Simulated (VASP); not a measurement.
# Te: what each functional gives, and what it costs, part 2 of 6

Wanted: bands and gap of Te from one functional after another. LASPH is on for some levels and off for others; the table marks which. The start is a cell from a database of measured crystal structures.

VASP 6.6.1, plane waves and PAW; the level of theory is named at each step.

Still holding for the runs below: Spin-orbit coupling is off here; with elements this heavy it splits and shifts levels by tenths of an eV or more.

So far, least gap on mesh and path (eV): step 2 (bands, level LDA, k 4×4×3) 0.0600; step 3 (bands, level PBEsol, k 4×4×3) 0.0713.

## 4. Bands with PBE, k 4×4×3

This step: PBE; plane waves and PAW (Te) (VASP 6.6.1).

PBE, the usual starting point, adds the gradient of the density.

Contents of INCAR:

```
SYSTEM = Te
PREC = Accurate
ENCUT = 400
EDIFF = 1E-06
NELM = 100
ISMEAR = 0
SIGMA = 0.02
LREAL = .FALSE.
ALGO = Normal
GGA = PE
NBANDS = 22
LORBIT = 11
LWAVE = .FALSE.
LCHARG = .FALSE.
KPAR = 4
```

Contents of POSCAR:

```
Te
1.0
    4.4572000000      0.0000000000      0.0000000000
   -2.2286000000      3.8600484297      0.0000000000
    0.0000000000      0.0000000000      5.9290000000
Te
3
Direct
    0.2633000000      0.0000000000      0.3333333333
    0.0000000000      0.2633000000      0.6666666667
    0.7367000000      0.7367000000      0.0000000000
```

Contents of KPOINTS:

```
Automatic mesh
0
Gamma
4 4 3
0 0 0
```

Contents of KPOINTS_OPT:

```
Line mode
16
Line-mode
Reciprocal
  0.00000000   0.00000000   0.00000000 GAMMA
  0.50000000   0.00000000   0.00000000 M

  0.50000000   0.00000000   0.00000000 M
  0.33333333   0.33333333   0.00000000 K

  0.33333333   0.33333333   0.00000000 K
  0.00000000   0.00000000   0.00000000 GAMMA

  0.00000000   0.00000000   0.00000000 GAMMA
  0.00000000   0.00000000   0.50000000 A

  0.00000000   0.00000000   0.50000000 A
  0.50000000   0.00000000   0.50000000 L

  0.50000000   0.00000000   0.50000000 L
  0.33333333   0.33333333   0.50000000 H

  0.33333333   0.33333333   0.50000000 H
  0.00000000   0.00000000   0.50000000 A

  0.50000000   0.00000000   0.50000000 L
  0.50000000   0.00000000   0.00000000 M

  0.33333333   0.33333333   0.00000000 K
  0.33333333   0.33333333   0.50000000 H
```

Potentials, in the order of the species: Te (PBE family, release 64).

Command:

```console
mpirun -np 4 vasp_std
```

Numbers of over 12 decimals in the logs are rounded to 6 here.

The log of the run:

```text
[banner, memory and clock lines left out]
running    4 mpi-ranks, on    1 nodes
[...]
LDA part: xc-table for (Slater+PW92), standard interpolation
 POSCAR, INCAR and KPOINTS ok, starting setup
[...]
entering main loop
       N       E                     dE             d eps       ncg     rms          rms(c)
DAV:   1     0.594313272959E+02    0.59431E+02   -0.52914E+03   396   0.532E+02
DAV:   2    -0.545849892167E+01   -0.64890E+02   -0.61218E+02   530   0.102E+02
DAV:   3    -0.931888108170E+01   -0.38604E+01   -0.38275E+01   486   0.257E+01
DAV:   4    -0.939117919926E+01   -0.72298E-01   -0.72291E-01   470   0.407E+00
[...]
DAV:  10    -0.936384055996E+01   -0.45240E-04   -0.39085E-05   438   0.306E-02    0.140E-02
DAV:  11    -0.936383736063E+01    0.31993E-05   -0.91459E-06   488   0.153E-02    0.128E-02
DAV:  12    -0.936383759749E+01   -0.23686E-06   -0.11977E-06   334   0.516E-03
   1 F= -.93638376E+01 E0= -.93638376E+01  d E =-.180209E-21
 Start KPOINTS_OPT (optional k-point list driver)
k-point batch [1-9\144]
       N       E                     dE             ncg
DAV:   1     0.758745519823E+03    0.11905E+03      396
DAV:   2     0.144133716954E+03   -0.61461E+03      546
DAV:   3     0.991170570340E+02   -0.45017E+02      444
DAV:   4     0.983535542097E+02   -0.76350E+00      480
DAV:   5     0.983364433339E+02   -0.17111E-01      444
DAV:   6     0.983356026409E+02   -0.84069E-03      532
DAV:   7     0.983355938588E+02   -0.87821E-05      438
DAV:   8     0.983355934327E+02   -0.42607E-06      362
[...]
k-point batch [136-144\144]
       N       E                     dE             ncg
DAV:   1     0.622838630577E+03   -0.37256E+04      396
DAV:   2     0.672642908578E+02   -0.55557E+03      508
DAV:   3     0.347322690821E+02   -0.32532E+02      498
DAV:   4     0.341143150352E+02   -0.61795E+00      510
DAV:   5     0.341058872264E+02   -0.84278E-02      498
DAV:   6     0.341055197129E+02   -0.36751E-03      554
DAV:   7     0.341055074949E+02   -0.12218E-04      450
DAV:   8     0.341055068594E+02   -0.63553E-06      378
```

It took 46 s on 4 MPI ranks of AMD EPYC 7R43, shared host; peak memory 0.65 GiB; 3 min of CPU time.

From OUTCAR (step 4):

```text
  Total        1.3007608      1.3007608      1.4432772      0.0000000     -0.0000000      0.0000000
  in kB       20.4301560     20.4301560     22.6685642      0.0000000     -0.0000000      0.0000000
  external PRESSURE =      21.1762921 kB  Pullay stress =       0.0000000 kB

 POSITION                                       TOTAL-FORCE (eV/Angst)
 -----------------------------------------------------------------------------------
      1.17358      0.00000      1.97633         0.319197     -0.000000      0.000000
     -0.58679      1.01635      3.95267        -0.159599      0.276433     -0.000000
      1.64181      2.84370      0.00000        -0.159599     -0.276433     -0.000000
 -----------------------------------------------------------------------------------
    total drift:                               -0.000000     -0.000001     -0.000000

  FREE ENERGIE OF THE ION-ELECTRON SYSTEM (eV)
  ---------------------------------------------------
  free  energy   TOTEN  =        -9.3638375975 eV

  energy  without entropy=       -9.3638375975  energy(sigma->0) =       -9.36383760

[... 2 parts as in an earlier step ...]

[... 1 further part left out ...]
[key lines of the parts left out:]
E-fermi :   5.7727
```

At this level the cell is under a pressure of 2.1 GPa, so at these settings it is away from equilibrium.

Electronic bands along the path, in eV, zero at the valence-band top; v1 is the highest filled band, c1 the lowest empty one:

| point | v4 | v3 | v2 | v1 | c1 | c2 | c3 | c4 |
| --- | --- | --- | --- | --- | --- | --- | --- | --- |
| Γ | -2.83 | -1.68 | -1.68 | -0.77 | 0.99 | 0.99 | 1.63 | 4.90 |
| M | -3.56 | -3.50 | -1.15 | -0.88 | 0.90 | 1.00 | 3.00 | 3.73 |
| K | -3.09 | -3.09 | -2.91 | -2.65 | 2.85 | 2.85 | 3.20 | 4.80 |
| Γ | -2.83 | -1.68 | -1.68 | -0.77 | 0.99 | 0.99 | 1.63 | 4.90 |
| A | -2.70 | -1.37 | -1.08 | -1.08 | 0.51 | 0.57 | 0.57 | 3.99 |
| L | -3.69 | -2.42 | -2.08 | -0.25 | 0.74 | 1.90 | 2.54 | 4.52 |
| H | -5.01 | -1.08 | -0.04 | -0.04 | 0.11 | 1.42 | 1.42 | 5.82 |
| A | -2.70 | -1.37 | -1.08 | -1.08 | 0.51 | 0.57 | 0.57 | 3.99 |
| jump to L | -3.69 | -2.42 | -2.08 | -0.25 | 0.74 | 1.90 | 2.54 | 4.52 |
| M | -3.56 | -3.50 | -1.15 | -0.88 | 0.90 | 1.00 | 3.00 | 3.73 |
| jump to K | -3.09 | -3.09 | -2.91 | -2.65 | 2.85 | 2.85 | 3.20 | 4.80 |
| H | -5.01 | -1.08 | -0.04 | -0.04 | 0.11 | 1.42 | 1.42 | 5.82 |

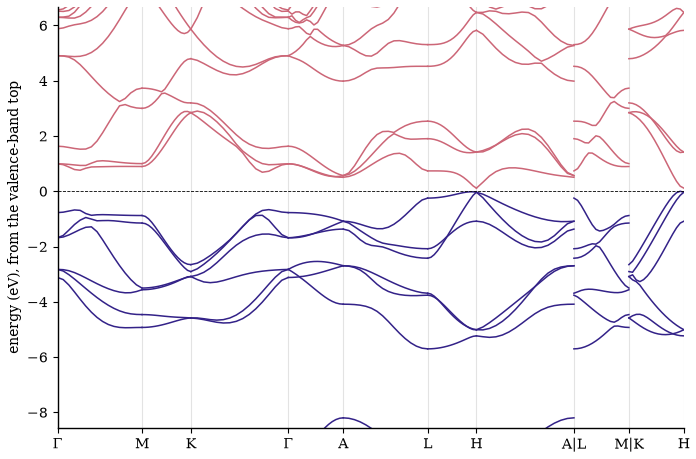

Electronic bands along the path; lines of filled and empty bands in two colours.

The gap is 0.11 eV, indirect. So small a gap away from the labelled points may be a crossing that the sampling misses. Against LDA that is +0.05 eV; the cost is about the same.

## 5. Bands with r2SCAN, k 4×4×3

This step: r2SCAN; plane waves and PAW (Te) (VASP 6.6.1).

r2SCAN adds the kinetic-energy density, costs more than a GGA and is run with LASPH.

Changes to INCAR since step 4:

```diff
@@ -9,3 +9,4 @@
 ALGO = Normal
-GGA = PE
+METAGGA = R2SCAN
+LASPH = .TRUE.
 NBANDS = 22
```

POSCAR is that of step 4.

KPOINTS is that of step 4.

KPOINTS_OPT is that of step 4.

Command:

```console
mpirun -np 4 vasp_std
```

The log of the run:

```text
[banner, memory and clock lines left out]
running    4 mpi-ranks, on    1 nodes
[...]
[... a notice as in an earlier step ...]

 LDA part: xc-table for (None), standard interpolation
 POSCAR, INCAR and KPOINTS ok, starting setup
[...]
entering main loop
       N       E                     dE             d eps       ncg     rms          rms(c)
DAV:   1    -0.906426950342E+01   -0.90643E+01   -0.54557E+03   396   0.549E+02
DAV:   2    -0.753165877847E+02   -0.66252E+02   -0.62516E+02   522   0.105E+02
DAV:   3    -0.791855000151E+02   -0.38689E+01   -0.38361E+01   486   0.261E+01
DAV:   4    -0.792433544546E+02   -0.57854E-01   -0.57849E-01   454   0.378E+00
[...]
DAV:  10    -0.761936928722E+02   -0.14939E-03   -0.14559E-04   432   0.623E-02    0.288E-02
DAV:  11    -0.761937123517E+02   -0.19480E-04   -0.28204E-05   480   0.279E-02    0.652E-03
DAV:  12    -0.761937117215E+02    0.63019E-06   -0.19362E-06   426   0.706E-03
   1 F= -.76193712E+02 E0= -.76193712E+02  d E =-.962552E-18
 Start KPOINTS_OPT (optional k-point list driver)
k-point batch [1-9\144]
       N       E                     dE             ncg
DAV:   1     0.730075196292E+03    0.90382E+02      396
DAV:   2     0.864582925638E+02   -0.64362E+03      546
DAV:   3     0.405543522588E+02   -0.45904E+02      444
DAV:   4     0.398620158984E+02   -0.69234E+00      464
DAV:   5     0.398441098081E+02   -0.17906E-01      452
DAV:   6     0.398433513909E+02   -0.75842E-03      524
DAV:   7     0.398433443534E+02   -0.70375E-05      456
DAV:   8     0.398433440350E+02   -0.31841E-06      362
[...]
k-point batch [136-144\144]
       N       E                     dE             ncg
DAV:   1     0.588737589951E+03   -0.37597E+04      396
DAV:   2     0.796938398331E+01   -0.58077E+03      508
DAV:   3    -0.251397577292E+02   -0.33109E+02      498
DAV:   4    -0.256832601951E+02   -0.54350E+00      470
DAV:   5    -0.256983413902E+02   -0.15081E-01      504
DAV:   6    -0.256990363452E+02   -0.69495E-03      536
DAV:   7    -0.256990461619E+02   -0.98167E-05      496
DAV:   8    -0.256990466219E+02   -0.46006E-06      352
```

Wall time 3.3 min (4 MPI ranks); peak memory 0.69 GiB; 12 min of CPU time.

Parts of OUTCAR (step 5):

```text
  Total        1.0372851      1.0372851      0.9236870      0.0000000      0.0000000      0.0000000
  in kB       16.2919241     16.2919241     14.5077177      0.0000000      0.0000000      0.0000000
  external PRESSURE =      15.6971886 kB  Pullay stress =       0.0000000 kB

 POSITION                                       TOTAL-FORCE (eV/Angst)
 -----------------------------------------------------------------------------------
      1.17358      0.00000      1.97633         0.083429      0.000000     -0.000000
     -0.58679      1.01635      3.95267        -0.041714      0.072251      0.000000
      1.64181      2.84370      0.00000        -0.041714     -0.072251      0.000000
 -----------------------------------------------------------------------------------
    total drift:                               -0.000000     -0.000000     -0.000000

  FREE ENERGIE OF THE ION-ELECTRON SYSTEM (eV)
  ---------------------------------------------------
  free  energy   TOTEN  =       -76.1937117215 eV

  energy  without entropy=      -76.1937117215  energy(sigma->0) =      -76.19371172

[... 2 parts as in an earlier step ...]

[... 1 further part left out ...]
[key lines of the parts left out:]
E-fermi :   5.5898
```

Electronic bands along the path, in eV, zero at the valence-band top; v1 is the highest filled band, c1 the lowest empty one:

| point | v4 | v3 | v2 | v1 | c1 | c2 | c3 | c4 |
| --- | --- | --- | --- | --- | --- | --- | --- | --- |
| Γ | -2.93 | -1.76 | -1.76 | -0.84 | 1.13 | 1.13 | 1.80 | 5.30 |
| M | -3.73 | -3.62 | -1.21 | -0.93 | 1.07 | 1.18 | 3.33 | 3.99 |
| K | -3.19 | -3.19 | -3.00 | -2.77 | 3.05 | 3.05 | 3.42 | 5.19 |
| Γ | -2.93 | -1.76 | -1.76 | -0.84 | 1.13 | 1.13 | 1.80 | 5.30 |
| A | -2.84 | -1.49 | -1.15 | -1.15 | 0.59 | 0.78 | 0.78 | 4.38 |
| L | -3.82 | -2.50 | -2.17 | -0.23 | 0.89 | 2.05 | 2.74 | 4.90 |
| H | -5.22 | -1.17 | -0.03 | -0.03 | 0.30 | 1.57 | 1.57 | 6.24 |
| A | -2.84 | -1.49 | -1.15 | -1.15 | 0.59 | 0.78 | 0.78 | 4.38 |
| jump to L | -3.82 | -2.50 | -2.17 | -0.23 | 0.89 | 2.05 | 2.74 | 4.90 |
| M | -3.73 | -3.62 | -1.21 | -0.93 | 1.07 | 1.18 | 3.33 | 3.99 |
| jump to K | -3.19 | -3.19 | -3.00 | -2.77 | 3.05 | 3.05 | 3.42 | 5.19 |
| H | -5.22 | -1.17 | -0.03 | -0.03 | 0.30 | 1.57 | 1.57 | 6.24 |

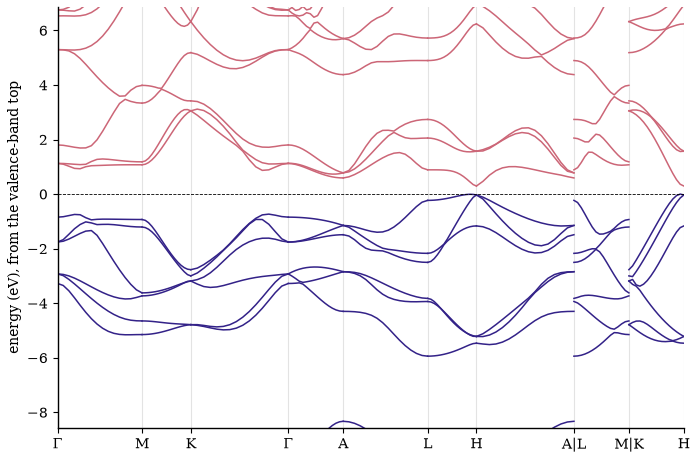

Electronic bands along the path; lines of filled and empty bands in two colours.

The gap is 0.30 eV, indirect. Against LDA that is +0.24 eV; this run took 4.1 times the core time.

## 6. Bands with TB-mBJ, k 4×4×3

This step: TB-mBJ; plane waves and PAW (Te) (VASP 6.6.1).

TB-mBJ is a local potential fitted to gaps: it costs far less than a hybrid but gives no energy.

Changes to INCAR since step 5:

```diff
@@ -4,3 +4,3 @@
 EDIFF = 1E-06
-NELM = 100
+NELM = 150
 ISMEAR = 0
@@ -9,3 +9,3 @@
 ALGO = Normal
-METAGGA = R2SCAN
+METAGGA = MBJ
 LASPH = .TRUE.
```

POSCAR is that of step 5.

KPOINTS is that of step 5.

KPOINTS_OPT is that of step 5.

Command:

```console
mpirun -np 4 vasp_std
```

The log of the run:

```text
[... set-up lines as in an earlier step ...]
 entering main loop
       N       E                     dE             d eps       ncg     rms          rms(c)
DAV:   1     0.103651651147E+04    0.10365E+04   -0.52841E+03   396   0.533E+02
DAV:   2     0.974922622851E+03   -0.61594E+02   -0.58033E+02   492   0.100E+02
DAV:   3     0.971344042054E+03   -0.35786E+01   -0.35499E+01   488   0.246E+01
DAV:   4     0.971295358359E+03   -0.48684E-01   -0.48678E-01   434   0.330E+00
[...]
DAV:  22     0.973360852569E+03    0.54311E-05   -0.26259E-10   252   0.797E-05    0.422E-05
DAV:  23     0.973360850248E+03   -0.23214E-05   -0.60418E-11   240   0.408E-05    0.177E-05
DAV:  24     0.973360850572E+03    0.32379E-06   -0.10314E-11   222   0.188E-05
   1 F= 0.97336085E+03 E0= 0.97336085E+03  d E =-.187554E-15
 Start KPOINTS_OPT (optional k-point list driver)
k-point batch [1-9\144]
       N       E                     dE             ncg
DAV:   1     0.748597035587E+03    0.10890E+03      396
DAV:   2     0.123746911930E+03   -0.62485E+03      534
DAV:   3     0.791120293159E+02   -0.44635E+02      450
DAV:   4     0.784780503325E+02   -0.63398E+00      450
DAV:   5     0.784636408296E+02   -0.14410E-01      458
DAV:   6     0.784631400402E+02   -0.50079E-03      482
DAV:   7     0.784631297089E+02   -0.10331E-04      466
DAV:   8     0.784631292732E+02   -0.43569E-06      352
[...]
k-point batch [136-144\144]
       N       E                     dE             ncg
DAV:   1     0.615008631067E+03   -0.37334E+04      396
DAV:   2     0.510461413578E+02   -0.56396E+03      508
DAV:   3     0.182661167984E+02   -0.32780E+02      492
DAV:   4     0.177679512481E+02   -0.49817E+00      492
DAV:   5     0.177555345648E+02   -0.12417E-01      492
DAV:   6     0.177550908617E+02   -0.44370E-03      498
DAV:   7     0.177550728718E+02   -0.17990E-04      492
DAV:   8     0.177550721262E+02   -0.74552E-06      432
```

Elapsed: 73 s, on 4 MPI ranks; peak memory 0.68 GiB; 4.6 min of CPU time.

From OUTCAR (step 6):

```text
  Total       60.1261266     60.1261266     62.1287074      0.0000000      0.0000000      0.0000000
  in kB      944.3597831    944.3597831    975.8129438      0.0000000      0.0000000      0.0000000
  external PRESSURE =     954.8441700 kB  Pullay stress =       0.0000000 kB

 POSITION                                       TOTAL-FORCE (eV/Angst)
 -----------------------------------------------------------------------------------
      1.17358      0.00000      1.97633         1.189476     -0.000000     -0.000000
     -0.58679      1.01635      3.95267        -0.594738      1.030116      0.000000
      1.64181      2.84370      0.00000        -0.594738     -1.030116     -0.000000
 -----------------------------------------------------------------------------------
    total drift:                                0.000003      0.000005     -0.000000

  FREE ENERGIE OF THE ION-ELECTRON SYSTEM (eV)
  ---------------------------------------------------
  free  energy   TOTEN  =       973.3608505716 eV

  energy  without entropy=      973.3608505716  energy(sigma->0) =      973.36085057

[... 2 parts as in an earlier step ...]

[... 1 further part left out ...]
[key lines of the parts left out:]
E-fermi :   5.5724
```

This functional is a potential without an energy, so its energies, forces and stress mean nothing and are not read.

Electronic bands along the path, in eV, zero at the valence-band top; v1 is the highest filled band, c1 the lowest empty one:

| point | v4 | v3 | v2 | v1 | c1 | c2 | c3 | c4 |
| --- | --- | --- | --- | --- | --- | --- | --- | --- |
| Γ | -2.77 | -1.65 | -1.65 | -0.80 | 1.18 | 1.18 | 1.85 | 5.19 |
| M | -3.49 | -3.37 | -1.09 | -0.87 | 1.10 | 1.22 | 3.44 | 3.85 |
| K | -2.96 | -2.96 | -2.78 | -2.58 | 2.98 | 2.98 | 3.33 | 5.20 |
| Γ | -2.77 | -1.65 | -1.65 | -0.80 | 1.18 | 1.18 | 1.85 | 5.19 |
| A | -2.68 | -1.39 | -1.06 | -1.06 | 0.65 | 0.87 | 0.87 | 4.28 |
| L | -3.58 | -2.34 | -2.03 | -0.20 | 0.94 | 2.06 | 2.72 | 4.90 |
| H | -4.88 | -1.12 | -0.03 | -0.03 | 0.37 | 1.58 | 1.58 | 6.21 |
| A | -2.68 | -1.39 | -1.06 | -1.06 | 0.65 | 0.87 | 0.87 | 4.28 |
| jump to L | -3.58 | -2.34 | -2.03 | -0.20 | 0.94 | 2.06 | 2.72 | 4.90 |
| M | -3.49 | -3.37 | -1.09 | -0.87 | 1.10 | 1.22 | 3.44 | 3.85 |
| jump to K | -2.96 | -2.96 | -2.78 | -2.58 | 2.98 | 2.98 | 3.33 | 5.20 |
| H | -4.88 | -1.12 | -0.03 | -0.03 | 0.37 | 1.58 | 1.58 | 6.21 |

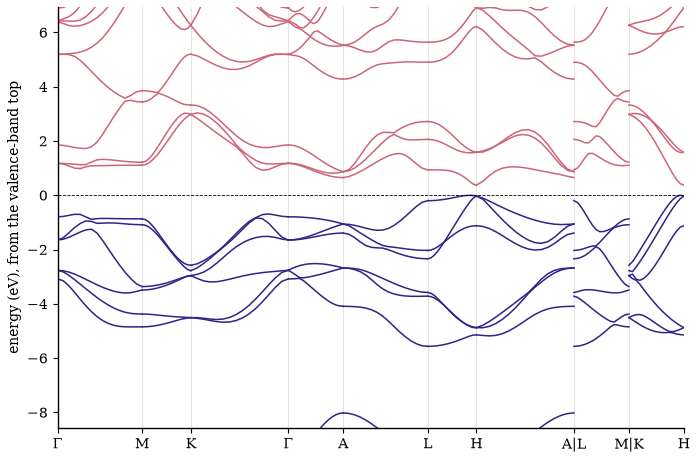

Electronic bands along the path; lines of filled and empty bands in two colours.

The gap is 0.37 eV, indirect. Against LDA that is +0.31 eV; this run took 1.5 times the core time.

[end of part 2 of 6]

[Lines on the potential files, build, host, timing and source positions are cut from VASP's logs without a mark.]

[Logs are printed without paths, hosts, clocks, repeated set-up lines and the standing remarks that a program may print on its own settings, such as how far it seeks lower states.]

[Hosts, paths, dates, database ids (printed as entryN), source tags and the programs' standing remarks are cut or masked in the printed files.]

[A measured line is paired with the nearest computed mode of its activity, which favours agreement.]

[In band tables of VASP the shares of atoms and orbitals are scaled to a sum of 1 inside the atoms' spheres.]
